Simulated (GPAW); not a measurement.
# Optical response of C

Aim: the dielectric function of C, and the optical constants that follow from it.

Main program and level: GPAW 26.7.0; DFT, PBE, plane-wave PAW (GPAW data sets), scalar-relativistic, RPA, optical limit.

### 1. The structure

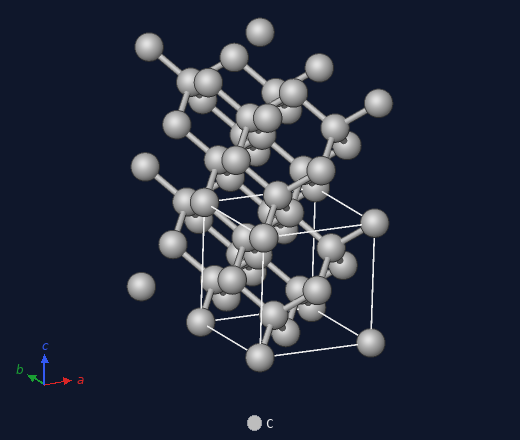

The cell as given, slightly off an axis (carbon light grey). 1×2×2 cells are drawn. This picture shows the conventional cell, with its axes. Bonds to atoms that aren't drawn are left out. Some periodic images of atoms are drawn too.

### 2. Ground state

The self-consistent density comes first; it also tells whether there is a gap, which decides the occupations and the need for a Drude term.

This step: DFT, PBE, plane-wave PAW (GPAW data sets), scalar-relativistic, ground state (GPAW 26.7.0).

File gs.py:

```python
from ase import Atoms
from ase.dft.bandgap import bandgap
from gpaw import GPAW, PW, FermiDirac

atoms = Atoms(['C', 'C'],
              cell=[[0.000000000000, 1.783370000000, 1.783370000000],
                    [1.783370000000, 0.000000000000, 1.783370000000],
                    [1.783370000000, 1.783370000000, 0.000000000000]],
              scaled_positions=[[0.750000000000, 0.750000000000, 0.750000000000],
                                [0.500000000000, 0.500000000000, 0.500000000000]],
              pbc=[True, True, True])
atoms.calc = GPAW(mode=PW(500), xc='PBE', kpts={'size': (11, 11, 11), 'gamma': True},
                  occupations=FermiDirac(0.05), maxiter=150, txt='gs.txt')
print('energy (eV)', atoms.get_potential_energy())
print('Fermi level (eV)', atoms.calc.get_fermi_level())
print('valence electrons', atoms.calc.get_number_of_electrons())
print('gap (eV)', bandgap(atoms.calc, output=None)[0])
print('direct gap (eV)', bandgap(atoms.calc, direct=True, output=None)[0])
atoms.calc.write('gs.gpw')
```

Command:

```console
$ OMP_NUM_THREADS=1 python gs.py
```

Numbers of over 12 decimals in the logs are rounded to 6 here.

The log of the run:

```text
__  _  _
 | _ |_)|_||  |
 |__||  | ||/\| - 26.7.0

Versions:
  Python: 3.12.14
  ASE:    3.29.0
  Numpy:  2.5.5
  Scipy:  1.18.1
  Libxc:  7.0.0

Input parameters:
  mode=PW(ecut=500.0),
  kpts=MonkhorstPack(size=(11, 11, 11), gamma=True),
  maxiter=150,
  occupations=Occupations(name='fermi-dirac', width=0.05, fixmagmom=False),
  xc=XC(name='PBE')

Diagonalizing LCAO Hamiltonian
Converting LCAO to pw mode

          C
       C

Atoms  # Å, Bohr magnetons
|   | symbol |        x |        y |        z |    initial magnetic moments |
| 0 |      C | 2.675055 | 2.675055 | 2.675055 | ( 0.0000,  0.0000,  0.0000) |
| 1 |      C | 1.783370 | 1.783370 | 1.783370 | ( 0.0000,  0.0000,  0.0000) |

Unit cell  # Å
| periodic |        x |        y |        z |  lengths |    angles |
|      yes | 0.000000 | 1.783370 | 1.783370 | 2.522066 | 60.000000 |
|      yes | 1.783370 | 0.000000 | 1.783370 | 2.522066 | 60.000000 |
|      yes | 1.783370 | 1.783370 | 0.000000 | 2.522066 | 60.000000 |

Number of symmetries: 24
Symmetry operations  # r_c * U_cc + t_c -> r_c
|    | kind |            matrix            |
|  0 |  E   |  1, 0, 0,  0, 1, 0,  0, 0, 1 |
|  1 |  σ   |  1, 0, 0,  0, 0, 1,  0, 1, 0 |
|  2 |  σ   |  1, 0,-1,  0, 1,-1,  0, 0,-1 |
|  3 |  C3  |  1, 0,-1,  0, 0,-1,  0, 1,-1 |
|  4 |  C3  |  1,-1, 0,  0,-1, 1,  0,-1, 0 |
|  5 |  σ   |  1,-1, 0,  0,-1, 0,  0,-1, 1 |
|  6 |  σ   |  0, 1, 0,  1, 0, 0,  0, 0, 1 |
|  7 |  C3  |  0, 1, 0,  0, 0, 1,  1, 0, 0 |
|  8 |  C2  |  0, 1,-1,  1, 0,-1,  0, 0,-1 |
|  9 |  S4  |  0, 1,-1,  0, 0,-1,  1, 0,-1 |
| 10 |  C3  |  0, 0, 1,  1, 0, 0,  0, 1, 0 |
| 11 |  σ   |  0, 0, 1,  0, 1, 0,  1, 0, 0 |
| 12 |  S4  |  0, 0,-1,  1, 0,-1,  0, 1,-1 |
| 13 |  C3  |  0, 0,-1,  0, 1,-1,  1, 0,-1 |
| 14 |  S4  |  0,-1, 1,  1,-1, 0,  0,-1, 0 |
| 15 |  C2  |  0,-1, 1,  0,-1, 0,  1,-1, 0 |
| 16 |  C3  |  0,-1, 0,  1,-1, 0,  0,-1, 1 |
| 17 |  S4  |  0,-1, 0,  0,-1, 1,  1,-1, 0 |
| 18 |  S4  | -1, 1, 0, -1, 0, 1, -1, 0, 0 |
| 19 |  C3  | -1, 1, 0, -1, 0, 0, -1, 0, 1 |
| 20 |  C3  | -1, 0, 1, -1, 1, 0, -1, 0, 0 |
| 21 |  S4  | -1, 0, 1, -1, 0, 0, -1, 1, 0 |
| 22 |  σ   | -1, 0, 0, -1, 1, 0, -1, 0, 1 |
| 23 |  C2  | -1, 0, 0, -1, 0, 1, -1, 1, 0 |

BZ-sampling:
  Number of BZ points: 1331
  Number of IBZ points: 56

  Monkhorst-Pack size: [11, 11, 11]
  Monkhorst-Pack shift: [0, 0, 0]

K-points  # in reciprocal-cell coordinates
|     |                                coordinates |     weight |
|   0 | (  0.00000000,   0.00000000,   0.00000000) | 0.00075131 |
|   1 | (  0.09090909,   0.09090909,   0.00000000) | 0.00450789 |
|   2 | (  0.09090909,   0.09090909,   0.09090909) | 0.00601052 |
|   3 | (  0.18181818,   0.09090909,   0.09090909) | 0.00901578 |
|   4 | (  0.18181818,   0.18181818,   0.00000000) | 0.00450789 |
|   5 | (  0.18181818,   0.18181818,   0.09090909) | 0.01803156 |
|   6 | (  0.18181818,   0.18181818,   0.18181818) | 0.00601052 |
|   7 | (  0.27272727,   0.18181818,   0.09090909) | 0.01803156 |
|   8 | (  0.27272727,   0.18181818,   0.18181818) | 0.01803156 |
|   9 | (  0.27272727,   0.27272727,   0.00000000) | 0.00450789 |
| ... |                                            |            |
|  55 | (  0.45454545,   0.45454545,   0.45454545) | 0.00601052 |

Plane wave coefficients: 299
Cutoff: 500.0 eV

Spin-components: 1 (collinear spins)
Bands:           8
Projectors:      10
Spin-degeneracy: 2
Datatype:        complex128

Parallelization:
  kpt:    1
  domain: 1
  band:   1

Density:
  Valence electrons: 8.0
  Components: 1
  Grid points: [14 14 14]
  Charge: 0.0  # |e|

Potential:
  Grid points: [14 14 14]

species:
  C:
    name:    Carbon
    id:
    Z:       6.0
    valence: 4
    core:    2
    charge:  0.0  # [|e|]
    compensation charges:
      type: gauss
      rc: 0.20  # [Å]
      lmax: 2
    cutoffs:
      filter: 1.14  # [Å]
      core: 1.14  # [Å]
    projectors
    | kind |    occ | energy [eV] | rcut [Å] |
    |   2s |  2.000 |     -13.751 |    0.635 |
    |   2p |  2.000 |      -5.284 |    0.635 |
    |    s |        |      13.461 |    0.635 |
    |    p |        |      21.927 |    0.635 |
    |    d |        |       0.000 |    0.635 |

    Using partial waves for C as LCAO basis

Reference energy: -2055.256231  # eV

eigensolver:
  PPCG
  Converge bands: occupied
  niter=2

density mixing:
  MSR1-Mixer
  Pratt-step length: 0.05
  Maximum mixing coefficient: 0.75
  Old densities: 10
  SVD Regularization: 0.005
  Good broyden scale: 1.0
  Trust region scale: 1.0
  Backstep threshold: 4.0
  History deletion threshold: 6.0
  Fourier metric: weight=20.0, sigma=0.015

occupation numbers:
  Fermi-Dirac:
    width: 0.0500  # eV

poisson solver:
  ecut: 4000.0  # eV

xc functional:
  name: PBE with 2 nearest neighbor stencil

convergence criteria:
- Maximum [total energy] change in last 3 cyles: 0.0005 eV / valence electron
- Maximum integral of absolute [dens]ity change: 0.0001 electrons / valence electron
- Maximum integral of absolute [eigenst]ate change: 4e-08 eV^2 / valence electron
maximum number of iterations: 150

SCF iterations
|iter     |      energy | eigst |  dens |
|iter:   1||  -18.662033 | +0.04 |       |
|iter:   2||  -18.593846 | -2.65 | -0.80 |
|iter:   3||  -18.172344 | -1.46 | -0.83 |
|iter:   4||  -18.168233 | -2.56 | -1.48 |
|iter:   5||  -18.168853 | -4.54 | -2.22 |
|iter:   6||  -18.168857c| -6.40 | -3.30 |
|iter:   7||  -18.168857c| -7.98c| -4.04c|

Converged in 7 steps
SCF loop duration: 2.568 s (0.367 s/step)
Energy contributions relative to reference atoms: (reference = -2055.256231)

Energy contributions:
  Kinetic:          16.459255
  Coulomb:         -15.505732
  Zero:              0.021955
  External:          0.000000
  Xc:              -19.144335
  Entropy:          -0.000000
  Spinorbit:         0.000000
  ----------------------------
  Free energy:     -18.168857
  Extrapolated:    -18.168857

dipole moment: (2.140847, 2.140847, 2.140847)  # |e|*Ang

Fermi level: 13.851
Eigenvalues  # (at kpt = [0.000, 0.000, 0.000])
| band index |      eig [eV] | occ [0-2] |
|          0 |        -9.413 |     2.000 |
|          1 |        12.069 |     2.000 |
|          2 |        12.069 |     2.000 |
|          3 |        12.069 |     2.000 |
|          4 |        17.666 |     0.000 |
|          5 |        17.666 |     0.000 |
|          6 |        17.666 |     0.000 |
|          7 |        25.405 |     0.000 |

Gap: 4.129 eV
Transition (v -> c):
  (s=0, k=0, n=3, [0.00, 0.00, 0.00]) -> (s=0, k=20, n=4, [0.36, 0.36, 0.00])
Direct/indirect transitions are different
Direct gap: 5.597 eV
Transition at: (s=0, k=0, n=3, [0.00, 0.00, 0.00])

--- standard output ---
energy (eV) -18.168857
Fermi level (eV) 13.851375
valence electrons 8.0
gap (eV) 4.128919
direct gap (eV) 5.596739
```

Elapsed: 4.3 s, on 1 thread of Arm Neoverse V1, shared host; peak memory 0.12 GiB.

Numbers from this step:

* energy: -18.17 eV
* Fermi energy: 13.85 eV
* gap on the k-mesh: 4.129 eV
* direct gap on the mesh: 5.597 eV
* electrons: 8

There is a gap, 4.13 eV on this mesh (points off the mesh can give less), so no carriers' term is needed.

### 3. Bands for the response

At the fixed density, many empty bands are solved on the mesh of the response, since the spectrum sums over them.

This step: DFT, PBE, plane-wave PAW (GPAW data sets), scalar-relativistic, bands at fixed density (GPAW 26.7.0).

File nscf.py:

```python
from ase.dft.bandgap import bandgap
from gpaw import GPAW, FermiDirac

calc = GPAW('gs.gpw').fixed_density(kpts={'size': (17, 17, 17), 'gamma': True}, nbands=19, convergence={'bands': 13},
                                    occupations=FermiDirac(0.001), txt='nscf.txt')
print('gap (eV)', bandgap(calc, output=None)[0])
print('direct gap (eV)', bandgap(calc, direct=True, output=None)[0])
print('top band over the Fermi level (eV)', min(calc.get_eigenvalues(kpt=k)[12] for k in range(len(calc.get_ibz_k_points()))) - calc.get_fermi_level())
calc.write('full.gpw', mode='all')
```

Command:

```console
$ OMP_NUM_THREADS=1 python nscf.py
```

The log of the run:

```text
Diagonalizing LCAO Hamiltonian
Converting LCAO to pw mode
convergence criteria:
- Maximum integral of absolute [eigenst]ate change: 4e-08 eV^2 / valence electron
maximum number of iterations: 150

SCF iterations
|iter     |      energy | eigst |  dens |
|iter:   1||             | +2.78 |       |
|iter:   2||             | +1.02 |       |
|iter:   3||             | -1.27 |       |
|iter:   4||             | -3.02 |       |
|iter:   5||             | -5.03 |       |
|iter:   6||             | -6.61 |       |
|iter:   7||             | -7.88c|       |
SCF steps: 7
  __  _  _
 | _ |_)|_||  |
 |__||  | ||/\| - 26.7.0

Versions:
  Python: 3.12.14
  ASE:    3.29.0
  Numpy:  2.5.5
  Scipy:  1.18.1
  Libxc:  7.0.0

Input parameters:
  mode=PW(ecut=500.0),
  convergence={'bands': 13},
  gpts=array([14, 14, 14]),
  kpts=MonkhorstPack(size=(17, 17, 17), gamma=True),
  maxiter=150,
  nbands=19,
  occupations=Occupations(name='fermi-dirac', width=0.001, fixmagmom=False),
  parallel={},
  xc=XC(name='PBE')

--- standard output ---
gap (eV) 4.132085
direct gap (eV) 5.596739
top band over the Fermi level (eV) 25.764189
```

Elapsed: 16 s, on 1 thread; peak memory 0.15 GiB.

Read-outs, printed or worked out from the files:

| Item | Value |
| --- | --- |
| gap on the k-mesh | 4.132 eV |

### 4. Dielectric function, RPA

Local fields let the induced charge screen the field inside the cell, which as a rule lowers ε, most along directions where the density is uneven.

This step: DFT, PBE, plane-wave PAW (GPAW data sets), scalar-relativistic, RPA, optical limit (GPAW 26.7.0).

File df.py:

```python
from gpaw.response.df import DielectricFunction

df = DielectricFunction('full.gpw', frequencies={'type': 'nonlinear', 'domega0': 0.03, 'omega2': 8},
                        ecut=60,
                        eta=0.2,
                        nbands=13,
                        txt='df.txt')
for direction in ['x']:
    df.get_dielectric_function(xc='RPA', direction=direction, filename=f'df_{direction}.csv')
```

Command:

```console
$ OMP_NUM_THREADS=1 python df.py
```

The log of the run:

```text
Using integrator: PointIntegrator
NonLinearFrequencyDescriptor(from 0.000 to 64.253 eV, 496 points)
Nonperiodic BCs:  [False False False]
Using integrator: PointIntegrator
NonLinearFrequencyDescriptor(from 0.000 to 64.253 eV, 496 points)
Nonperiodic BCs:  [False False False]

Calculating chi0 body with:
    Ground state adapter containing:
    Number of spins: 1
    Number of kpoints: 4913
    Number of irreducible kpoints: 165
    Number of completely occupied states: 4
    Number of partially occupied states: 4

    Linear response parametrization:
    q_c: [0.0, 0.0, 0.0]
    Number of frequency points: 496
    Planewave cutoff: 60.0
    Number of bands: 13
    Number of planewaves: 15
    Broadening (eta): 0.2

Integrating chi0 body.

Symmetries of q_c:
    Direct symmetries (Uq -> q): 24
    Indirect symmetries (TUq -> q): 24
In total 48 allowed symmetries.

165 groups of equivalent kpoints. 96.641563% reduction.

Integral kind: spectral function

Calculating chi0 optical extensions with:
    Ground state adapter containing:
    Number of spins: 1
    Number of kpoints: 4913
    Number of irreducible kpoints: 165
    Number of completely occupied states: 4
    Number of partially occupied states: 4

    Linear response parametrization:
    Number of frequency points: 496
    Planewave cutoff: 60.0
    Number of bands: 13
    Number of planewaves: 15
    Broadening (eta): 0.2
Integrating chi0 head and wings.

Symmetries of q_c:
    Direct symmetries (Uq -> q): 24
    Indirect symmetries (TUq -> q): 24
In total 48 allowed symmetries.

165 groups of equivalent kpoints. 96.641563% reduction.

Integral kind: spectral function wings
```

Wall time 3.4 s (1 thread); peak memory 0.16 GiB.

This step gave:

| Item | Value |
| --- | --- |
| electronic dielectric constant ε∞, mean over x, y and z (by symmetry where fewer were run) | 5.776 |
| main peak of Im epsilon, first axis | 11.69 eV |

Some rows of df_x.csv (energy; Re and Im without local fields; Re and Im with them):

```text
0.000000, 5.920480, 0.000000, 5.775735, 0.000000
0.555532, 5.934419, 0.010096, 5.789034, 0.009632
1.143969, 5.980344, 0.021331, 5.832841, 0.020343
1.768324, 6.066971, 0.034606, 5.915438, 0.032986
2.431988, 6.208433, 0.051506, 6.050221, 0.049051
3.138794, 6.429321, 0.075249, 6.260441, 0.071561
3.893091, 6.778028, 0.113964, 6.591718, 0.108142
4.699832, 7.375406, 0.198813, 7.157606, 0.187968
5.564682, 8.635646, 0.755770, 8.345551, 0.710061
6.494155, 9.189884, 2.424557, 8.872589, 2.261053
7.495775, 8.668534, 3.498030, 8.412931, 3.286306
8.578281, 8.838428, 4.696236, 8.620032, 4.424131
9.751884, 10.000762, 6.850089, 9.759437, 6.446850
11.028587, 7.324636, 20.419427, 7.992863, 19.325192
12.422601, -4.984643, 7.119142, -4.819920, 7.155198
13.950874, -4.250581, 6.216976, -4.132698, 6.285520
15.633783, -2.458896, 3.596188, -2.313297, 3.624540
17.496047, -2.423331, 2.029513, -2.367576, 2.075202
19.567954, -1.522649, 1.234522, -1.496369, 1.256961
```

The Im ε, E ∥ x has structure finer than the step of the table below, so its rows give means over 2 eV, whole bins alone (the curve runs from 0 to 21.9 eV). Peaks (eV: height): 11.1: 19.5, 11.7: 19.5, 13.6: 8.57.

Values under the direct gap are tails of Lorentzian lines. The Im ε, E ∥ x by photon energy; means over each step:

| photon energy (eV) | Im ε, E ∥ x |
| --- | --- |
| 2 | 0.0395 |
| 4 | 0.128 |
| 6 | 1.57 |
| 8 | 3.82 |
| 10 | 8.70 |
| 12 | 12.6 |
| 14 | 6.05 |
| 16 | 3.53 |
| 18 | 1.83 |
| 20 | 1.12 |

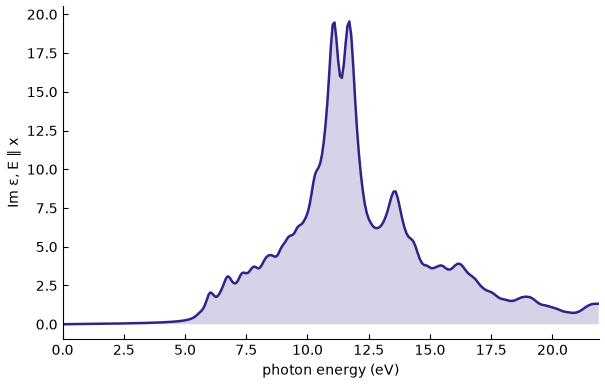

Im ε, E ∥ x against photon energy.

The Re ε, E ∥ x by photon energy:

| photon energy (eV) | Re ε, E ∥ x |
| --- | --- |
| 0 | 5.78 |
| 2 | 5.96 |
| 4 | 6.65 |
| 6 | 8.59 |
| 8 | 8.54 |
| 10 | 10.6 |
| 12 | -7.27 |
| 14 | -4.04 |
| 16 | -2.00 |
| 18 | -1.94 |
| 20 | -1.31 |

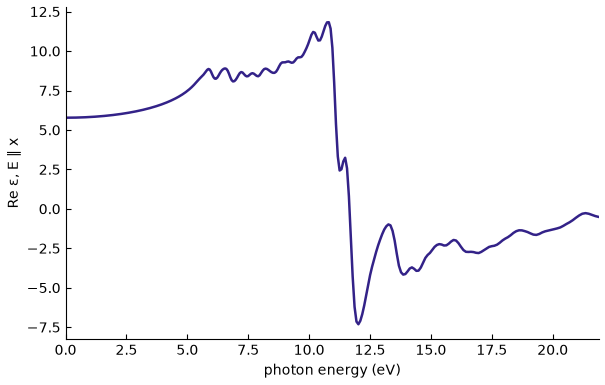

Re ε, E ∥ x against photon energy.

The Im ε, E ∥ x has structure finer than the step of the table below, so its rows give means over 1 eV, whole bins alone (the curve runs from 0 to 21.9 eV). Peaks (eV: height): without local fields 11.0: 20.4, 11.6: 19.5; with local fields 11.1: 19.5, 11.7: 19.5, 13.6: 8.57.

Values under the direct gap are tails of Lorentzian lines. The Im ε, E ∥ x by photon energy; means over each step:

| photon energy (eV) | without local fields | with local fields |
| --- | --- | --- |
| 1 | 0.0186 | 0.0178 |
| 2 | 0.0404 | 0.0385 |
| 3 | 0.0707 | 0.0673 |
| 4 | 0.124 | 0.118 |
| 5 | 0.309 | 0.291 |
| 6 | 1.66 | 1.55 |
| 7 | 3.13 | 2.92 |
| 8 | 4.10 | 3.83 |
| 9 | 5.44 | 5.09 |
| 10 | 8.29 | 7.75 |
| 11 | 16.4 | 15.6 |
| 12 | 13.2 | 13.3 |
| 13 | 6.88 | 6.83 |
| 14 | 6.41 | 6.47 |
| 15 | 3.83 | 3.82 |
| 16 | 3.65 | 3.69 |
| 17 | 2.60 | 2.66 |
| 18 | 1.64 | 1.67 |
| 19 | 1.62 | 1.64 |
| 20 | 1.06 | 1.07 |
| 21 | 0.892 | 0.874 |

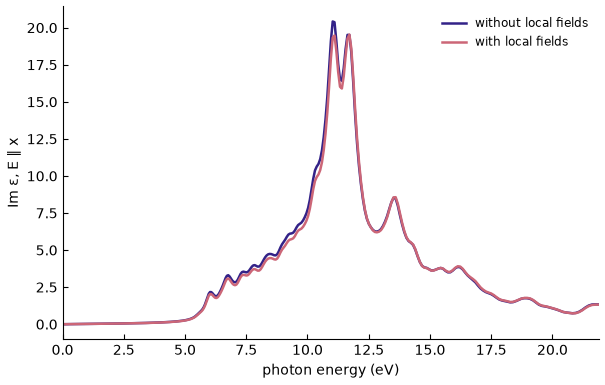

Im ε, E ∥ x, plotted against photon energy.

The loss function −Im 1/ε at q → 0, E ∥ x has structure finer than the step of the table below, so its rows give means over 2 eV, whole bins alone (the curve runs from 0 to 21.9 eV). Peaks (eV: height): 21.1: 0.966.

Values under the direct gap are tails of Lorentzian lines. Table of loss function −Im 1/ε at q → 0, E ∥ x by energy loss; means over each step:

| energy loss (eV) | loss function −Im 1/ε at q → 0, E ∥ x |
| --- | --- |
| 2 | 0.00109 |
| 4 | 0.00275 |
| 6 | 0.0206 |
| 8 | 0.0420 |
| 10 | 0.0453 |
| 12 | 0.0795 |
| 14 | 0.129 |
| 16 | 0.191 |
| 18 | 0.266 |
| 20 | 0.432 |

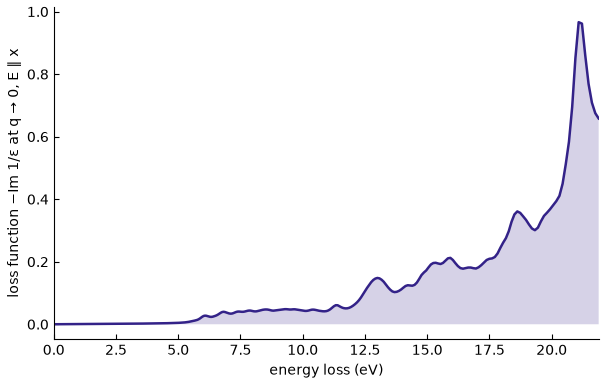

Loss function −Im 1/ε at q → 0, E ∥ x against energy loss.

The reflectivity at normal incidence, E ∥ x has structure finer than the step of the table below, so its rows give means over 1 eV, whole bins alone (the curve runs from 0 to 21.9 eV). Peaks (eV: height): 12.0: 60.7, 14.5: 54.7, 17.7: 55.1, 20.3: 51.9.

Reflectivity at normal incidence, E ∥ x against photon energy; means over each step:

| photon energy (eV) | reflectivity at normal incidence, E ∥ x (%) |
| --- | --- |
| 1 | 17.1 |
| 2 | 17.5 |
| 3 | 18.3 |
| 4 | 19.5 |
| 5 | 21.7 |
| 6 | 24.6 |
| 7 | 25.6 |
| 8 | 26.9 |
| 9 | 29.3 |
| 10 | 34.2 |
| 11 | 45.3 |
| 12 | 57.0 |
| 13 | 43.9 |
| 14 | 51.8 |
| 15 | 48.8 |
| 16 | 45.0 |
| 17 | 52.8 |
| 18 | 52.2 |
| 19 | 45.8 |
| 20 | 51.0 |
| 21 | 36.3 |

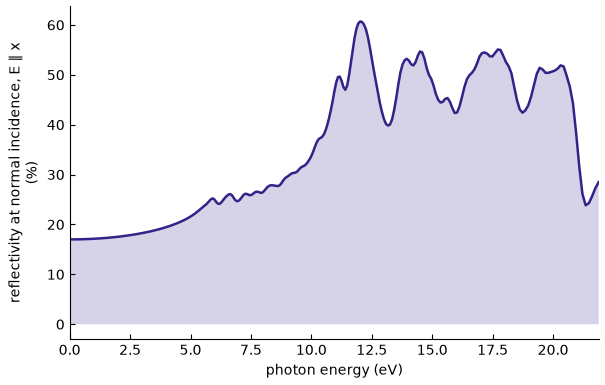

Reflectivity at normal incidence, E ∥ x against photon energy.

From ε follow the optical constants at some laser and lamp lines:

| wavelength (nm) | n | k | R (%) | 1/α |
| --- | --- | --- | --- | --- |
| 1064 | 2.42 | 0.004 | 17.2 | 20 µm |
| 800 | 2.43 | 0.006 | 17.3 | 11 µm |
| 633 | 2.44 | 0.008 | 17.5 | 6.6 µm |
| 365 | 2.52 | 0.016 | 18.7 | 1.8 µm |
| 308 | 2.58 | 0.023 | 19.5 | 1.1 µm |
| 248 | 2.73 | 0.046 | 21.6 | 428 nm |
| 193 | 2.98 | 0.342 | 25.3 | 45 nm |

Below the direct gap, k and the depth come from the tails of the Lorentzian lines, not from transitions.

Rows near the edge hang on the gap, which this functional as a rule makes too small, and phonon-assisted absorption is left out.

### 5. Outcome

```json
{"electronic dielectric constant ε∞, mean over x, y and z (by symmetry where fewer were run) (RPA)": "5.78", "main peak of Im epsilon, first axis": "11.7 eV"}
```

What this shows: At this level (PBE, RPA) C has ε∞ = 5.78 and n = 2.41 at 1550 nm, and Im ε peaks at 11.7 eV. On the mesh the gap is 4.13 eV and the least direct gap 5.60 eV, so on this mesh the band edges lie at different points. Local fields change the static value along x from 5.92 to 5.78 (-2 %). Distinct maxima of Im ε, read by a parabola through the highest points, lie at 11.07 eV (20), 11.69 eV (20) and 13.56 eV (8.6). Excitons and phonon-assisted transitions are missing; PBE gaps are as a rule too small, which pulls the onset down and ε∞ up. The sum runs over mesh points, so small or evenly spaced maxima can still be ripples of the mesh.

[Machine, clock and banner lines and Python warnings are left out of the logs.]

[Logs are printed without paths, hosts, clocks, repeated set-up lines and the standing remarks that a program may print on its own settings, such as how far it seeks lower states.]

[Hosts, paths, dates, database ids (printed as entryN), source tags and the programs' standing remarks are cut or masked in the printed files.]
